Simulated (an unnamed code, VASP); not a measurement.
**Cross-check of SmS between VASP and the unnamed code**

Aim: how closely do two programs agree when they are given the same cell, functional and k mesh?

Calculated with the unnamed code; plane waves, with VASP 6.6.1 beside it; band structure at LDA, band structure at PBEsol and band structure at r2SCAN.

In doubt: a part-filled 4f shell, where there is one, can sit in one of many states, so energies may not be the lowest and differences between runs may mislead; derivatives with an open 4f shell can jump between states, which bears on forces and vibrations.

**1. Starting point**

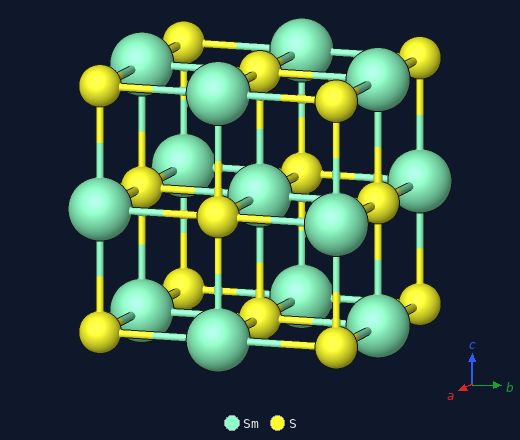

Start, viewed slightly off an axis; samarium green, sulfur yellow. This picture shows the conventional cell, with its axes. Some periodic images of atoms are drawn too.

**2. VASP: band structure, LDA**

The same path points are solved in both programs, so levels can be compared one by one.

Lines of VASP's logs that name or quote its potential files are left out.

Contents of INCAR:

```
SYSTEM = SmS
PREC = Accurate
ENCUT = 450
EDIFF = 1E-06
NELM = 150
ISMEAR = 0
SIGMA = 0.02
LREAL = .FALSE.
ALGO = Normal
GGA = CA
NBANDS = 24
ISPIN = 2
MAGMOM = 5 0
LMAXMIX = 6
AMIX = 0.2
BMIX = 1E-04
AMIX_MAG = 0.8
BMIX_MAG = 1E-04
LORBIT = 11
LWAVE = .FALSE.
LCHARG = .FALSE.
KPAR = 4
```

Contents of POSCAR:

```
SmS
1.0
    0.0000000000      2.8310008525      2.8310008525
    2.8310008525      0.0000000000      2.8310008525
    2.8310008525      2.8310008525      0.0000000000
Sm S
1 1
Direct
    0.5000000000      0.5000000000      0.5000000000
    0.0000000000      0.0000000000      0.0000000000
```

Contents of KPOINTS:

```
Automatic mesh
0
Gamma
4 4 4
0 0 0
```

Contents of KPOINTS_OPT:

```
Line mode
16
Line-mode
Reciprocal
  0.00000000   0.00000000   0.00000000 GAMMA
  0.50000000   0.00000000   0.50000000 X

  0.50000000   0.00000000   0.50000000 X
  0.50000000   0.25000000   0.75000000 W

  0.50000000   0.25000000   0.75000000 W
  0.37500000   0.37500000   0.75000000 K

  0.37500000   0.37500000   0.75000000 K
  0.00000000   0.00000000   0.00000000 GAMMA

  0.00000000   0.00000000   0.00000000 GAMMA
  0.50000000   0.50000000   0.50000000 L

  0.50000000   0.50000000   0.50000000 L
  0.62500000   0.25000000   0.62500000 U

  0.62500000   0.25000000   0.62500000 U
  0.50000000   0.25000000   0.75000000 W

  0.50000000   0.25000000   0.75000000 W
  0.50000000   0.50000000   0.50000000 L

  0.50000000   0.50000000   0.50000000 L
  0.37500000   0.37500000   0.75000000 K

  0.62500000   0.25000000   0.62500000 U
  0.50000000   0.00000000   0.50000000 X
```

The projector-augmented-wave data sets are Sm and S (PBE family, release 64).

Command:

```console
> mpirun -np 4 vasp_std
```

Numbers of over 12 decimals in the logs are rounded to 6 here.

Output:

```text
[banner, memory and clock lines left out]
running    4 mpi-ranks, on    1 nodes
 distrk:  each k-point on    1 cores,    4 groups
 distr:  one band on    1 cores,    1 groups

 POSCAR found type information on POSCAR SmS
 POSCAR found :  2 types and       2 ions
|                                                                             |
|               ----> ADVICE to this user running VASP <----                  |
|                                                                             |
|     You enforced a specific xc type in the INCAR file but a different       |
|     [... a line on the potential file left out ...]
|     I HOPE YOU KNOW WHAT YOU ARE DOING!                                     |
|                                                                             |

 LDA part: xc-table for (Slater(with rela. corr.)+CA(PZ))
 , standard interpolation
 POSCAR, INCAR and KPOINTS ok, starting setup
 FFT: planning ... GRIDC
 FFT: planning ... GRID_SOFT
 FFT: planning ... GRID
 WAVECAR not read
 entering main loop
       N       E                     dE             d eps       ncg     rms          rms(c)
DAV:   1     0.108783402966E+03    0.10878E+03   -0.72540E+03  1112   0.316E+03
DAV:   2    -0.283596274855E+01   -0.11162E+03   -0.10141E+03  1120   0.330E+02
DAV:   3    -0.156046176104E+02   -0.12769E+02   -0.12457E+02  1288   0.804E+01
DAV:   4    -0.172027360101E+02   -0.15981E+01   -0.15378E+01  1400   0.171E+01
DAV:   5    -0.172792388795E+02   -0.76503E-01   -0.76436E-01  1176   0.528E+00    0.331E+01
DAV:   6    -0.189268666223E+02   -0.16476E+01   -0.42084E+00  1200   0.290E+01    0.254E+01
DAV:   7    -0.187914180503E+02    0.13545E+00   -0.11799E+00  1000   0.183E+01    0.177E+01
DAV:   8    -0.187965517357E+02   -0.51337E-02   -0.19119E-01  1280   0.418E+00    0.124E+01
DAV:   9    -0.188408903105E+02   -0.44339E-01   -0.90367E-01   976   0.140E+01    0.602E+00
DAV:  10    -0.187691731818E+02    0.71717E-01   -0.44128E-01  1024   0.100E+01    0.114E+00
DAV:  11    -0.187678151944E+02    0.13580E-02   -0.23409E-02  1176   0.198E+00    0.982E-01
DAV:  12    -0.187665783399E+02    0.12369E-02   -0.15801E-02  1240   0.182E+00    0.321E-01
DAV:  13    -0.187667385798E+02   -0.16024E-03   -0.10526E-03  1240   0.300E-01    0.191E-01
DAV:  14    -0.187667636421E+02   -0.25062E-04   -0.15612E-04  1472   0.114E-01    0.137E-01
DAV:  15    -0.187668046450E+02   -0.41003E-04   -0.35557E-04  1104   0.260E-01    0.151E-01
DAV:  16    -0.187667703994E+02    0.34246E-04   -0.17706E-04  1096   0.183E-01    0.854E-02
DAV:  17    -0.187667536548E+02    0.16745E-04   -0.60791E-05  1088   0.108E-01    0.523E-02
DAV:  18    -0.187667544225E+02   -0.76775E-06   -0.34233E-05  1080   0.799E-02    0.145E-02
DAV:  19    -0.187667588748E+02   -0.44523E-05   -0.41520E-06   696   0.227E-02    0.150E-02
DAV:  20    -0.187667606386E+02   -0.17638E-05   -0.12815E-06   528   0.194E-02    0.171E-02
DAV:  21    -0.187667598890E+02    0.74952E-06   -0.29682E-06   648   0.281E-02
   1 F= -.18766760E+02 E0= -.18765344E+02  d E =-.283232E-02  mag=     5.8809
 Start KPOINTS_OPT (optional k-point list driver)
k-point batch [1-8\160]
       N       E                     dE             ncg
DAV:   1     0.126193319707E+03   -0.85584E+03     1112
DAV:   2    -0.826105097931E+03   -0.95230E+03     1112
DAV:   3    -0.928202964076E+03   -0.10210E+03     1288
DAV:   4    -0.936422517047E+03   -0.82196E+01     1384
DAV:   5    -0.936880133176E+03   -0.45762E+00     1192
DAV:   6    -0.936918166286E+03   -0.38033E-01     1240
DAV:   7    -0.936920001292E+03   -0.18350E-02     1200
DAV:   8    -0.936920089627E+03   -0.88335E-04     1216
DAV:   9    -0.936920094346E+03   -0.47190E-05     1000
DAV:  10    -0.936920094649E+03   -0.30300E-06      800
[...]
k-point batch [153-160\160]
       N       E                     dE             ncg
DAV:   1     0.322651487970E+02   -0.61978E+04     1088
DAV:   2    -0.837901757957E+03   -0.87017E+03     1120
DAV:   3    -0.945487205438E+03   -0.10759E+03     1280
DAV:   4    -0.954929893778E+03   -0.94427E+01     1352
DAV:   5    -0.955633517893E+03   -0.70362E+00     1160
DAV:   6    -0.955714620220E+03   -0.81102E-01     1256
DAV:   7    -0.955718248065E+03   -0.36278E-02     1200
DAV:   8    -0.955718572586E+03   -0.32452E-03     1272
DAV:   9    -0.955718595397E+03   -0.22810E-04     1008
DAV:  10    -0.955718597739E+03   -0.23416E-05      968
DAV:  11    -0.955718597840E+03   -0.10123E-06      760
```

From OUTCAR (step 2):

```text
ion  position               nearest neighbor table
   1  0.500  0.500  0.500-   2 2.83   2 2.83   2 2.83   2 2.83   2 2.83   2 2.83
   2  0.000  0.000  0.000-   1 2.83   1 2.83   1 2.83   1 2.83   1 2.83   1 2.83

  LATTYP: Found a face centered cubic cell.
 ALAT       =     5.6620017050

 Subroutine GETGRP returns: Found 48 space group operations
 (whereof 48 operations were pure point group operations)

The static configuration has the point symmetry O_h .

 Found      8 irreducible k-points:

   k-points           NKPTS =      8   k-points in BZ     NKDIM =      8   number of bands    NBANDS=     24

   dimension x,y,z NGX =    28 NGY =   28 NGZ =   28
   dimension x,y,z NGXF=    56 NGYF=   56 NGZF=   56

   ENCUT  =  450.0 eV  33.07 Ry    5.75 a.u.   6.92  6.92  6.92*2*pi/ulx,y,z

   NELECT =      22.0000    total number of electrons

 k-points in reciprocal lattice and weights: Automatic mesh
   0.00000000  0.00000000  0.00000000       0.016
   0.25000000  0.00000000  0.00000000       0.125
   0.50000000  0.00000000  0.00000000       0.062
   0.25000000  0.25000000  0.00000000       0.094
   0.50000000  0.25000000  0.00000000       0.375
  -0.25000000  0.25000000  0.00000000       0.188
   0.50000000  0.50000000  0.00000000       0.047
  -0.25000000  0.50000000  0.25000000       0.094

 average (electrostatic) potential at core
       1 -38.7570       2 -86.7735

 E-fermi :   5.0381

 spin component 1
 k-point     1 :       0.0000    0.0000    0.0000
  band No.  band energies     occupation
    ...
      5      -8.6967      1.00000
      6       2.2260      1.00000
      7       2.2260      1.00000
      8       2.2260      1.00000
      9       4.7028      1.00000
     10       5.0469      0.26793
     11       5.0469      0.26793
     12       5.0469      0.26781
     13       5.4919      0.00000
     14       5.4919      0.00000
    ...

 k-point     2 :       0.2500    0.0000    0.0000
  band No.  band energies     occupation
    ...
     10       4.8911      1.00000
     11       4.8911      1.00000
     12       4.9962      0.99846
     13       5.0176      0.92674
     14       5.0176      0.92672
     15       5.0503      0.19517
     16       6.7074      0.00000
     17       7.1378      0.00000
     18       7.1378      0.00000
     19       9.2388      0.00000
    ...

 k-point     3 :       0.5000    0.0000    0.0000
  band No.  band energies     occupation
    ...
     10       4.8243      1.00000
     11       4.8243      1.00000
     12       4.9277      1.00000
     13       4.9277      1.00000
     14       4.9558      1.00000
     15       5.0538      0.13288
     16       8.6426      0.00000
     17       8.7178      0.00000
     18       9.0508      0.00000
     19       9.0508      0.00000
    ...

 k-point     4 :       0.2500    0.2500    0.0000
  band No.  band energies     occupation
    ...
      9       4.3123      1.00000
     10       4.9123      1.00000
     11       4.9123      1.00000
     12       4.9326      1.00000
     13       4.9541      1.00000
     14       5.0863      0.00033
     15       5.2648      0.00000
     16       5.2648      0.00000
     17       7.5342      0.00000
     18       7.9354      0.00000
    ...

 k-point     5 :       0.5000    0.2500    0.0000
  band No.  band energies     occupation
    ...
     10       4.8382      1.00000
     11       4.8664      1.00000
     12       4.9101      1.00000
     13       4.9333      1.00000
     14       4.9475      1.00000
     15       5.0862      0.00033
     16       6.0390      0.00000
     17       9.2249      0.00000
     18       9.5857      0.00000
     19      10.0127      0.00000
    ...

 k-point     6 :      -0.2500    0.2500    0.0000
  band No.  band energies     occupation
    ...
     10       4.8142      1.00000
     11       4.8703      1.00000
     12       4.9221      1.00000
     13       4.9482      1.00000
     14       4.9619      1.00000
     15       5.0403      0.43925
     16       7.5591      0.00000
     17       7.8482      0.00000
     18       8.3570      0.00000
     19       8.9236      0.00000
    ...

  Total       -0.3981739     -0.3981739     -0.3981739     -0.0000000      0.0000000     -0.0000000
  in kB      -14.0583172    -14.0583172    -14.0583172     -0.0000000      0.0000000     -0.0000000
  external PRESSURE =     -14.0583172 kB  Pullay stress =       0.0000000 kB

  energy-cutoff  :      450.00
  volume of cell :       45.38
      direct lattice vectors                 reciprocal lattice vectors
     0.000000000  2.831000852  2.831000852    -0.176615984  0.176615984  0.176615984
     2.831000852  0.000000000  2.831000852     0.176615984 -0.176615984  0.176615984
     2.831000852  2.831000852  0.000000000     0.176615984  0.176615984 -0.176615984

 POSITION                                       TOTAL-FORCE (eV/Angst)
 -----------------------------------------------------------------------------------
      2.83100      2.83100      2.83100         0.000000      0.000000      0.000000
      0.00000      0.00000      0.00000         0.000000     -0.000000     -0.000000
 -----------------------------------------------------------------------------------
    total drift:                                0.000000      0.000000      0.000000

  FREE ENERGIE OF THE ION-ELECTRON SYSTEM (eV)
  ---------------------------------------------------
  free  energy   TOTEN  =       -18.7667598890 eV

  energy  without entropy=      -18.7639275727  energy(sigma->0) =      -18.76534373

 total charge
# of ion       s       p       d       f       tot
--------------------------------------------------
    1        2.016   5.631   0.453   5.519  13.619
    2        1.312   2.430   0.000   0.000   3.741
--------------------------------------------------
tot          3.328   8.061   0.453   5.519  17.361

 magnetization (x)
# of ion       s       p       d       f       tot
--------------------------------------------------
    1       -0.010  -0.066   0.112   5.461   5.496
    2       -0.007  -0.065   0.000   0.000  -0.072
--------------------------------------------------
tot         -0.018  -0.131   0.112   5.461   5.424

[... 6 further parts left out ...]
```

The run ends at a pressure of -1.41 GPa.

[end of part 1 of 3]

[Lines on the potential files, build, host, timing and source positions are cut from VASP's logs without a mark.]

[Logs are printed without paths, hosts, clocks, repeated set-up lines and the standing remarks that a program may print on its own settings, such as how far it seeks lower states.]

[Hosts, paths, dates, database ids (printed as entryN), source tags and the programs' standing remarks are cut or masked in the printed files.]
